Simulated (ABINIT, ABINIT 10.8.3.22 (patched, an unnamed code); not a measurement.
# A GW chain in ABINIT: LiF (Griceite)

Wanted: ground state, empty states, screening and self-energy for LiF (Griceite).

Main program and level: ABINIT 10.8.3.22 (patched build); LDA and many-body steps on it, plane waves.

### 1. Starting point

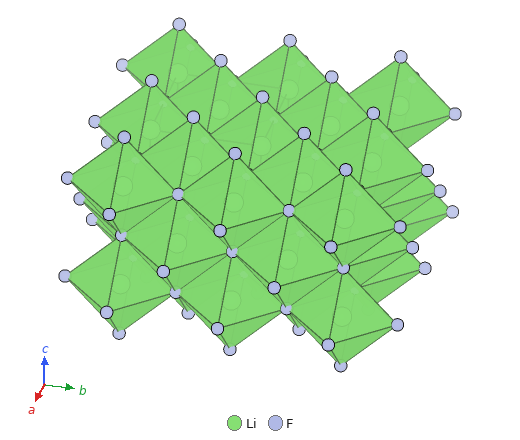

Start, viewed slightly off an axis; lithium green, fluorine light blue. 2×2×1 cells are drawn. This picture shows the conventional cell, with its axes. Some periodic images of atoms are drawn too.

The cell and positions come from the Crystallography Open Database and are kept as given unless a step says otherwise.

### 2. Ground state

This step: ABINIT 10.8.3.22 (patched build); DFT, LDA, plane waves, norm-conserving pseudopotentials.

The ground-state density comes first.

Input file run.abi:

```
acell 3*1.0 Angstrom
rprim 
  0.000000000000 2.014000000000 2.014000000000
  2.014000000000 0.000000000000 2.014000000000
  2.014000000000 2.014000000000 -0.000000000000
ntypat 2
znucl 3 9
natom 2
typat 1 2
xred 
  0.000000000000 0.000000000000 0.000000000000
  0.500000000000 0.500000000000 0.500000000000
pp_dirpath "pseudos"
pseudos "Li.upf, F.upf"
ecut 36
ngkpt 8 8 8
nshiftk 1
shiftk 0 0 0
kptopt 1
chksymbreak 0
nband 10
occopt 1
tolvrs 1e-10
nstep 60
prtwf 0
optforces 0
optstress 0
indata_prefix "in"
outdata_prefix "out"
tmpdata_prefix "tmp"
```

Run with:

```bash
$ abinit run.abi > log
```

Numbers of over 12 decimals in the logs are rounded to 6 here.

The program printed:

```text
.Version 10.8.3.22 of ABINIT. v10.8.2 released Aug 2026.

 Symmetries : space group Fm -3 m (#225); Bravais cF (face-center cubic)
================================================================================
 Values of the parameters that define the memory need of the present run
     intxc =       0    ionmov =       0      iscf =       7    lmnmax =       5
     lnmax =       5     mgfft =      30  mpssoang =       3    mqgrid =    3001
     natom =       2  nloc_mem =       1    nspden =       1   nspinor =       1
    nsppol =       1      nsym =      48    n1xccc =    2501    ntypat =       2
    occopt =       1   xclevel =       1
-    mband =          10        mffmem =           1         mkmem =          29
       mpw =        1155          nfft =       27000          nkpt =          29
================================================================================
  Rough estimation (10% accuracy) of disk space for files :
================================================================================

--------------------------------------------------------------------------------
------------- Echo of variables that govern the present computation ------------
--------------------------------------------------------------------------------
 -outvars: echo values of preprocessed input variables --------
            acell      1.8897261259E+00  1.8897261259E+00  1.8897261259E+00 Bohr

      chksymbreak           0
             ecut      3.60000000E+01 Hartree
-          fftalg         112

              ixc       -1012
              kpt      0.00000000E+00  0.00000000E+00  0.00000000E+00
                       1.25000000E-01  0.00000000E+00  0.00000000E+00
                       2.50000000E-01  0.00000000E+00  0.00000000E+00
                       3.75000000E-01  0.00000000E+00  0.00000000E+00
                       5.00000000E-01  0.00000000E+00  0.00000000E+00
                       1.25000000E-01  1.25000000E-01  0.00000000E+00
                       2.50000000E-01  1.25000000E-01  0.00000000E+00
                       3.75000000E-01  1.25000000E-01  0.00000000E+00
                       5.00000000E-01  1.25000000E-01  0.00000000E+00
   [... 18 further rows ...]
                      -3.75000000E-01  5.00000000E-01  1.25000000E-01
                      -2.50000000E-01  5.00000000E-01  2.50000000E-01
         kptrlatt        8    0    0      0    8    0      0    0    8
          kptrlen      4.30589384E+01
P           mkmem          29
            natom           2
            nband          10
            ngfft          30      30      30
             nkpt          29
            nstep          60
             nsym          48
           ntypat           2
              occ      2.000000  2.000000  2.000000  2.000000  2.000000  0.000000
                       0.000000  0.000000  0.000000  0.000000
        optforces           0
        optstress           0
            prtwf           0
            rprim      0.0000000000E+00  2.0140000000E+00  2.0140000000E+00
[...]
spgroup         225

           tolvrs      1.00000000E-10

             xred      0.0000000000E+00  0.0000000000E+00  0.0000000000E+00
[...]
znucl        3.00000    9.00000

================================================================================

 chkinp: Checking input parameters for consistency.

================================================================================
== DATASET  1 ==================================================================
-   mpi_nproc: 1, omp_nthreads: -1 (-1 if OMP is not activated)

--- !DatasetInfo
iteration_state: {dtset: 1, }
dimensions: {natom: 2, nkpt: 29, mband: 10, nsppol: 1, nspinor: 1, nspden: 1, mpw: 1155, }
cutoff_energies: {ecut:  36.0, pawecutdg:  -1.0, }
electrons: {nelect:   1.00000000E+01, charge:   0.00000000E+00, occopt:   1.00000000E+00, tsmear:   1.00000000E-02, }

 Real(R)+Recip(G) space primitive vectors, cartesian coordinates (Bohr,Bohr^-1):
 R(1)=  0.0000000  3.8059084  3.8059084  G(1)= -0.1313747  0.1313747  0.1313747
 R(2)=  3.8059084  0.0000000  3.8059084  G(2)=  0.1313747 -0.1313747  0.1313747
 R(3)=  3.8059084  3.8059084  0.0000000  G(3)=  0.1313747  0.1313747 -0.1313747
 Unit cell volume ucvol=  1.1025670E+02 bohr^3
 Angles (23,13,12)=  6.00000000E+01  6.00000000E+01  6.00000000E+01 degrees

 getcut: wavevector=  0.0000  0.0000  0.0000  ngfft=  30  30  30
         ecut(hartree)=     36.000   => boxcut(ratio)=   2.06592

--- Pseudopotential description ------------------------------------------------
- Li Generated using ONCVPSP code by D. R. Hamann
-  3.00000   3.00000  180309                  znucl, zion, pspdat
12 -1012 1 -1 1944                            pspcod,pspxc,lmax,lloc,mmax
     nproj     2     2     0
  pspatm : epsatm=    2.61415252
         --- l  ekb(1:nproj) -->
[...]
pspatm: atomic psp has been read  and splines computed

- F Generated using ONCVPSP code by D. R. Hamann
-  9.00000   7.00000  201202                  znucl, zion, pspdat
12 -1012 2 -1 824                             pspcod,pspxc,lmax,lloc,mmax
     nproj     2     2     1
  pspatm : epsatm=    4.94580260
         --- l  ekb(1:nproj) -->
[...]
1   -4.029087   -1.312559
             2   -2.364936
 pspatm: atomic psp has been read  and splines computed

   7.55995512E+01                                ecore*ucvol(ha*bohr**3)
--------------------------------------------------------------------------------

_setup2: Arith. and geom. avg. npw (full set) are    1137.021    1137.006

================================================================================

--- !BeginCycle
iteration_state: {dtset: 1, }
solver: {iscf: 7, nstep: 60, nline: 4, wfoptalg: 0, }
tolerances: {tolvrs: 1.00E-10, }

     iter   Etot(hartree)      deltaE(h)  residm     vres2
 ETOT  1  -31.789549230694    -3.179E+01 1.919E-01 7.898E+01
 ETOT  2  -31.805428927075    -1.588E-02 6.233E-04 6.186E+01
 ETOT  3  -31.829565212621    -2.414E-02 1.267E-03 1.289E+00
 ETOT  4  -31.829981746077    -4.165E-04 1.304E-04 9.793E-04
 ETOT  5  -31.829982094784    -3.487E-07 1.079E-04 1.648E-06
 ETOT  6  -31.829982094959    -1.746E-10 7.580E-05 7.766E-08
 ETOT  7  -31.829982094971    -1.234E-11 7.049E-05 1.104E-08
 ETOT  8  -31.829982094975    -3.737E-12 4.720E-05 9.244E-11

 At SCF step    8       vres2   =  9.24E-11 < tolvrs=  1.00E-10 =>converged.

--- !ResultsGS
iteration_state: {dtset: 1, }
comment   : Summary of ground state results
lattice_vectors:
- [  0.0000000,   3.8059084,   3.8059084, ]
- [  3.8059084,   0.0000000,   3.8059084, ]
- [  3.8059084,   3.8059084,  -0.0000000, ]
lattice_lengths: [   5.38237,    5.38237,    5.38237, ]
lattice_angles: [ 60.000,  60.000,  60.000, ] # degrees, (23, 13, 12)
lattice_volume:   1.1025670E+02
convergence: {deltae: -3.737E-12, res2:  9.244E-11, residm:  4.720E-05, diffor:  0.000E+00, }
etotal    :  -3.18299821E+01
entropy   :   0.00000000E+00
fermie    :  -5.01817454E-02
cartesian_stress_tensor: null
pressure_GPa: null
xred      :
- [  0.0000E+00,   0.0000E+00,   0.0000E+00, Li]
- [  5.0000E-01,   5.0000E-01,   5.0000E-01,  F]
cartesian_forces: null
force_length_stats: {min: null, max: null, mean: null, }

 Integrated electronic density in atomic spheres:
 ------------------------------------------------
 Atom  Sphere_radius  Integrated_density
    1        2.00000          2.34361098
    2        2.00000          7.06344912
================================================================================

 ----iterations are completed or convergence reached----

 Mean square residual over all n,k,spin=   22.355E-08; max=  47.202E-06
 reduced coordinates (array xred) for    2 atoms
       0.000000000000      0.000000000000      0.000000000000
       0.500000000000      0.500000000000      0.500000000000
 rms dE/dt=  0.0000E+00; max dE/dt=  0.0000E+00; dE/dt below (all hartree)
    1       0.000000000000      0.000000000000      0.000000000000
    2       0.000000000000      0.000000000000      0.000000000000

 cartesian coordinates (angstrom) at end:
    1      0.000000     0.000000     0.000000
    2      2.014000     2.014000     2.014000
 length scales=  1.889726125908  1.889726125908  1.889726125908 bohr
              =  1.000000000000  1.000000000000  1.000000000000 angstroms
 prteigrs : about to open file out_EIG
 Fermi (or HOMO) energy (hartree) =  -0.05018   Average Vxc (hartree)=  -0.39142
 Eigenvalues (hartree) for nkpt=  29  k points:
 kpt#   1, nband= 10, wtk=  0.00195, kpt=  0.0000  0.0000  0.0000 (reduced coord)
  -1.50840   -0.76724   -0.05018   -0.05018   -0.05018    0.27557    0.81338    0.81338
   0.81338    0.83141
 prteigrs : prtvol=0 or 1, do not print more k-points.

--- !EnergyTerms
iteration_state     : {dtset: 1, }
comment             : Components of total free energy in Hartree
kinetic             :  2.13566420044117E+01
hartree             :  8.21696999463972E+00
xc                  : -7.05550569308440E+00
Ewald energy        : -2.04741383175823E+01
psp_core            :  6.85668535977648E-01
local_psp           : -2.73398394060627E+01
non_local_psp       : -7.21977921327457E+00
total_energy        : -3.18299820949749E+01
total_energy_eV     : -8.66137936989022E+02
band_energy         : -5.07604687137781E+00

== END DATASET(S) ==============================================================
================================================================================

 -outvars: echo values of variables after computation  --------
           etotal     -3.1829982095E+01
            nband          10
             nkpt          29
          spgroup         225
 [... the other variables as echoed above ...]

 Calculation completed.
```

Elapsed: 8 s, on 1 MPI rank of Arm Neoverse V1, shared host; peak memory 0.06 GiB.

Numbers from this step:

| Item | Value |
| --- | --- |
| total energy | -866.1379 eV |
| gap | 8.864 eV |
| k of the valence top | 0, 0, 0 |
| k of the conduction bottom | 0, 0, 0 |
| least direct gap | 8.864 eV |

The gap is direct, at Γ.

### 3. Bands along the symmetry lines

Levels along a band path, at the cheap level, show where the edges lie and whether the meshes to come will hold them.

Input file run.abi:

```
acell 3*1.0 Angstrom
rprim 
  0.000000000000 2.014000000000 2.014000000000
  2.014000000000 0.000000000000 2.014000000000
  2.014000000000 2.014000000000 -0.000000000000
ntypat 2
znucl 3 9
natom 2
typat 1 2
xred 
  0.000000000000 0.000000000000 0.000000000000
  0.500000000000 0.500000000000 0.500000000000
pp_dirpath "pseudos"
pseudos "Li.upf, F.upf"
ecut 36
iscf -2
irdden 1
kptopt 0
nkpt 50
kpt 
  0.00000000 0.00000000 0.00000000
  0.06250000 0.00000000 0.06250000
  0.12500000 0.00000000 0.12500000
  0.18750000 0.00000000 0.18750000
  0.25000000 0.00000000 0.25000000
  0.31250000 0.00000000 0.31250000
  0.37500000 0.00000000 0.37500000
  0.43750000 0.00000000 0.43750000
  0.50000000 0.00000000 0.50000000
  0.51562500 0.03125000 0.51562500
  0.53125000 0.06250000 0.53125000
  0.54687500 0.09375000 0.54687500
  0.56250000 0.12500000 0.56250000
  0.57812500 0.15625000 0.57812500
  0.59375000 0.18750000 0.59375000
  0.60937500 0.21875000 0.60937500
  0.62500000 0.25000000 0.62500000
  0.37500000 0.37500000 0.75000000
  0.32812500 0.32812500 0.65625000
  0.28125000 0.28125000 0.56250000
  0.23437500 0.23437500 0.46875000
  0.18750000 0.18750000 0.37500000
  0.14062500 0.14062500 0.28125000
  0.09375000 0.09375000 0.18750000
  0.04687500 0.04687500 0.09375000
  0.00000000 0.00000000 0.00000000
  0.06250000 0.06250000 0.06250000
  0.12500000 0.12500000 0.12500000
  0.18750000 0.18750000 0.18750000
  0.25000000 0.25000000 0.25000000
  0.31250000 0.31250000 0.31250000
  0.37500000 0.37500000 0.37500000
  0.43750000 0.43750000 0.43750000
  0.50000000 0.50000000 0.50000000
  0.50000000 0.46875000 0.53125000
  0.50000000 0.43750000 0.56250000
  0.50000000 0.40625000 0.59375000
  0.50000000 0.37500000 0.62500000
  0.50000000 0.34375000 0.65625000
  0.50000000 0.31250000 0.68750000
  0.50000000 0.28125000 0.71875000
  0.50000000 0.25000000 0.75000000
  0.50000000 0.21875000 0.71875000
  0.50000000 0.18750000 0.68750000
  0.50000000 0.15625000 0.65625000
  0.50000000 0.12500000 0.62500000
  0.50000000 0.09375000 0.59375000
  0.50000000 0.06250000 0.56250000
  0.50000000 0.03125000 0.53125000
  0.50000000 0.00000000 0.50000000
istwfk *1
nband 12
nbdbuf 2
tolwfr 1e-08
nstep 40
prtwf 0
prtvol 0
indata_prefix "in"
outdata_prefix "out"
tmpdata_prefix "tmp"
```

Run with:

```bash
$ abinit run.abi > log
```

The program printed:

```text
.Version 10.8.3.22 of ABINIT. v10.8.2 released Aug 2026.

 Symmetries : space group Fm -3 m (#225); Bravais cF (face-center cubic)
[... echo of the input left out ...]
== DATASET  1 ==================================================================
-   mpi_nproc: 1, omp_nthreads: -1 (-1 if OMP is not activated)

--- !DatasetInfo
iteration_state: {dtset: 1, }
dimensions: {natom: 2, nkpt: 50, mband: 12, nsppol: 1, nspinor: 1, nspden: 1, mpw: 1159, }
cutoff_energies: {ecut:  36.0, pawecutdg:  -1.0, }
electrons: {nelect:   1.00000000E+01, charge:   0.00000000E+00, occopt:   1.00000000E+00, tsmear:   1.00000000E-02, }

 Real(R)+Recip(G) space primitive vectors, cartesian coordinates (Bohr,Bohr^-1):
 R(1)=  0.0000000  3.8059084  3.8059084  G(1)= -0.1313747  0.1313747  0.1313747
 R(2)=  3.8059084  0.0000000  3.8059084  G(2)=  0.1313747 -0.1313747  0.1313747
 R(3)=  3.8059084  3.8059084  0.0000000  G(3)=  0.1313747  0.1313747 -0.1313747
 Unit cell volume ucvol=  1.1025670E+02 bohr^3
 Angles (23,13,12)=  6.00000000E+01  6.00000000E+01  6.00000000E+01 degrees

 getcut: wavevector=  0.0000  0.0000  0.0000  ngfft=  30  30  30
         ecut(hartree)=     36.000   => boxcut(ratio)=   2.06592

--- Pseudopotential description ------------------------------------------------
- Li Generated using ONCVPSP code by D. R. Hamann
-  3.00000   3.00000  180309                  znucl, zion, pspdat
12 -1012 1 -1 1944                            pspcod,pspxc,lmax,lloc,mmax
     nproj     2     2     0
  pspatm : epsatm=    2.61415252
         --- l  ekb(1:nproj) -->
             0   -4.854561   -1.448487
             1   -2.179236   -0.444438
 pspatm: atomic psp has been read  and splines computed

- F Generated using ONCVPSP code by D. R. Hamann
-  9.00000   7.00000  201202                  znucl, zion, pspdat
12 -1012 2 -1 824                             pspcod,pspxc,lmax,lloc,mmax
     nproj     2     2     1
  pspatm : epsatm=    4.94580260
         --- l  ekb(1:nproj) -->
             0    6.487052    1.061847
[...]
2   -2.364936
 pspatm: atomic psp has been read  and splines computed

--------------------------------------------------------------------------------

================================================================================
 prteigrs : about to open file out_EIG
 Non-SCF case, kpt    1 (  0.00000  0.00000  0.00000), residuals and eigenvalues=
  9.19E-10  4.06E-09  8.18E-10  2.14E-09  8.37E-09  1.23E-09  3.78E-09  7.37E-09
  1.37E-09  1.82E-09  2.11E-09  6.97E-09
 -1.5084E+00 -7.6724E-01 -5.0181E-02 -5.0181E-02 -5.0181E-02  2.7557E-01
  8.1338E-01  8.1338E-01  8.1338E-01  8.3141E-01  8.3141E-01  8.3141E-01
 Non-SCF case, kpt    2 (  0.06250  0.00000  0.06250), residuals and eigenvalues=
  6.26E-10  2.96E-09  2.00E-09  6.97E-10  3.29E-09  4.38E-09  2.54E-09  5.48E-09
  1.44E-09  9.67E-09  9.41E-09  5.08E-09
 -1.5083E+00 -7.6647E-01 -5.4037E-02 -5.1673E-02 -5.1673E-02  2.8142E-01
[...]
Non-SCF case, kpt    3 (  0.12500  0.00000  0.12500), residuals and eigenvalues=
  9.39E-10  1.37E-09  4.32E-09  2.15E-09  7.94E-09  5.97E-09  2.21E-09  4.14E-09
  8.64E-10  4.61E-09  2.92E-08  1.09E-07
[...]
Non-SCF case, kpt   49 (  0.50000  0.03125  0.53125), residuals and eigenvalues=
[...]
Non-SCF case, kpt   50 (  0.50000  0.00000  0.50000), residuals and eigenvalues=
[...]
-1.5052E+00 -7.4041E-01 -1.6380E-01 -8.7778E-02 -8.7778E-02  4.8021E-01
  5.4165E-01  5.8147E-01  6.7718E-01  6.7718E-01  1.1689E+00  1.3475E+00

--- !ResultsGS
iteration_state: {dtset: 1, }
comment   : Summary of ground state results
lattice_vectors:
- [  0.0000000,   3.8059084,   3.8059084, ]
- [  3.8059084,   0.0000000,   3.8059084, ]
- [  3.8059084,   3.8059084,  -0.0000000, ]
lattice_lengths: [   5.38237,    5.38237,    5.38237, ]
lattice_angles: [ 60.000,  60.000,  60.000, ] # degrees, (23, 13, 12)
lattice_volume:   1.1025670E+02
convergence: {deltae:  0.000E+00, res2:  0.000E+00, residm:  9.984E-09, diffor:  0.000E+00, }
etotal    :  -3.18299821E+01
entropy   :   0.00000000E+00
fermie    :  -5.01817454E-02
cartesian_stress_tensor: null
pressure_GPa: null
xred      :
- [  0.0000E+00,   0.0000E+00,   0.0000E+00, Li]
- [  5.0000E-01,   5.0000E-01,   5.0000E-01,  F]
cartesian_forces: null
force_length_stats: {min: null, max: null, mean: null, }

 Integrated electronic density in atomic spheres:
 ------------------------------------------------
 Atom  Sphere_radius  Integrated_density
[...]
================================================================================

 ----iterations are completed or convergence reached----

 Mean square residual over all n,k,spin=   33.976E-10; max=  99.842E-10
 reduced coordinates (array xred) for    2 atoms
       0.000000000000      0.000000000000      0.000000000000
       0.500000000000      0.500000000000      0.500000000000

 cartesian coordinates (angstrom) at end:
[...]
length scales=  1.889726125908  1.889726125908  1.889726125908 bohr
              =  1.000000000000  1.000000000000  1.000000000000 angstroms
 prteigrs : about to open file out_EIG
 Eigenvalues (hartree) for nkpt=  50  k points:
 kpt#   1, nband= 12, wtk=  1.00000, kpt=  0.0000  0.0000  0.0000 (reduced coord)
[...]
kpt#   2, nband= 12, wtk=  1.00000, kpt=  0.0625  0.0000  0.0625 (reduced coord)
[...]
kpt#   3, nband= 12, wtk=  1.00000, kpt=  0.1250  0.0000  0.1250 (reduced coord)
[...]
kpt#  49, nband= 12, wtk=  1.00000, kpt=  0.5000  0.0313  0.5313 (reduced coord)
  -1.50523   -0.74045   -0.16317   -0.08865   -0.08748    0.48025    0.53873    0.58135
   0.67587    0.68372    1.17027    1.35503
 kpt#  50, nband= 12, wtk=  1.00000, kpt=  0.5000  0.0000  0.5000 (reduced coord)
  -1.50523   -0.74041   -0.16380   -0.08778   -0.08778    0.48021    0.54165    0.58147
   0.67718    0.67718    1.16894    1.34752

== END DATASET(S) ==============================================================
================================================================================

 -outvars: echo values of variables after computation  --------
            nband          12
             nkpt          50
          spgroup         225
 [... the other variables as echoed above ...]

 Calculation completed.
```

It took 6.8 s on 1 MPI rank; peak memory 0.06 GiB.

Numbers from this step:

| Quantity | Value |
| --- | --- |
| gap | 8.863 eV |
| k of the valence top | 0.0469, 0.0469, 0.0938 |
| k of the conduction bottom | 0, 0, 0 |
| least direct gap | 8.864 eV |

The gap is 8.863 eV, −0.001 eV from the run before at this level.

Electronic bands along the path, in eV, zero at the top of the highest filled band; v1 is the highest filled band, c1 the lowest empty one:

| point | v4 | v3 | v2 | v1 | c1 | c2 | c3 | c4 |
| --- | --- | --- | --- | --- | --- | --- | --- | --- |
| Γ | -19.51 | 0.00 | 0.00 | 0.00 | 8.86 | 23.50 | 23.50 | 23.50 |
| X | -18.78 | -3.09 | -1.02 | -1.02 | 14.43 | 16.10 | 17.19 | 19.79 |
| U | -18.83 | -2.57 | -1.60 | -0.75 | 14.11 | 14.52 | 18.12 | 19.23 |
| jump to K | -18.83 | -2.57 | -1.60 | -0.75 | 14.11 | 14.52 | 18.12 | 19.23 |
| Γ | -19.51 | 0.00 | 0.00 | 0.00 | 8.86 | 23.50 | 23.50 | 23.50 |
| L | -19.07 | -2.56 | -0.23 | -0.23 | 10.43 | 16.39 | 18.47 | 18.47 |
| W | -18.81 | -2.14 | -2.14 | -0.81 | 14.67 | 14.67 | 17.05 | 18.95 |
| X | -18.78 | -3.09 | -1.02 | -1.02 | 14.43 | 16.10 | 17.19 | 19.79 |

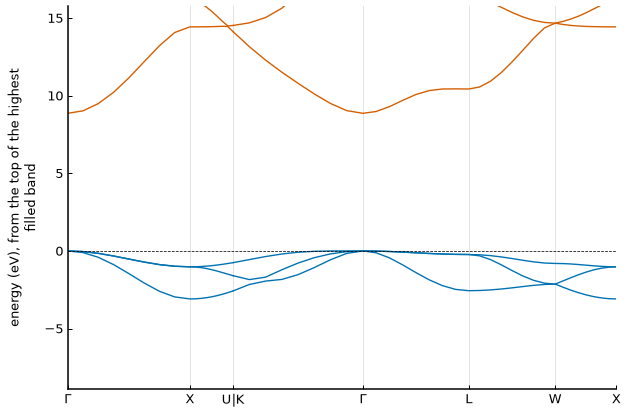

Electronic bands along the path; lines of filled and empty bands in two colours.

(Continued in part 2 of 2.)

[Paths, hosts, dates, memory and timing lines, banners, echoed tables and standing remarks are left out of the program output.]

[Logs are printed without paths, hosts, clocks, repeated set-up lines and the standing remarks that a program may print on its own settings, such as how far it seeks lower states.]

[Runs of the session that timed out or met a known fault of the program may be left out.]

[Hosts, paths, dates, database ids (printed as entryN), source tags and the programs' standing remarks are cut or masked in the printed files.]

[G0W0 gaps are taken among the corrected bands and points alone; a level outside them can change the order at an edge.]

[Where the unnamed code stands beside ABINIT at settings called matched, ABINIT's density can come from a denser mesh and the files from another edition; pairs whose starting gaps differed by over 0.03 eV were left out, so agreement reads better than it is.]
